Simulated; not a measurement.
# Valence spectra of LiC₁₂ from ultraviolet to X-rays

LiC₁₂, hexagonal, space group P6/mmm (No. 191), with a = 4.279 Å and c = 7.027 Å. An LDA calculation by the program (a plane-wave cutoff of 420 eV and 12 × 12 × 6 k-points); the density of states was taken on 18 × 18 × 8 k-points. Each shell's density of states is weighted with its atomic cross section and broadened (Gaussian of 0.1 eV, Lorentzian of 0.05 eV growing by 0.08 eV per eV of depth).

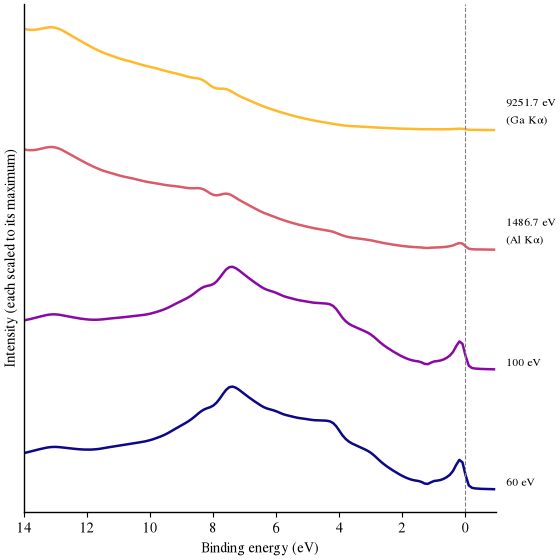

Shares of the plotted intensity:

```
    photon energy  C 2s (%)  C 2p (%)
            60 eV        12        88
           100 eV        20        80
1486.7 eV (Al Kα)        78        22
9251.7 eV (Ga Kα)        96         4
```

C 2s gives 12 % of the plotted intensity at 60 eV and 96 % at 9251.7 eV. Another strong line lies outside the plot: C 2s at 18.7 eV (with 1486.7 and 9251.7 eV photons).

The levels are Kohn–Sham ones, so measured peaks can lie elsewhere, and satellites and background are missing. The run says nothing on whether this crystal structure is the stable one.

Measured cost: 9.4 s on 4 threads of Intel Xeon Platinum 8488C (Sapphire Rapids), shared host (SCF, fields at the nuclei and DOS, LDA, LiC12, 13 atoms, k-mesh 12×12×6, cutoff 420 eV, dense mesh 18×18×8).
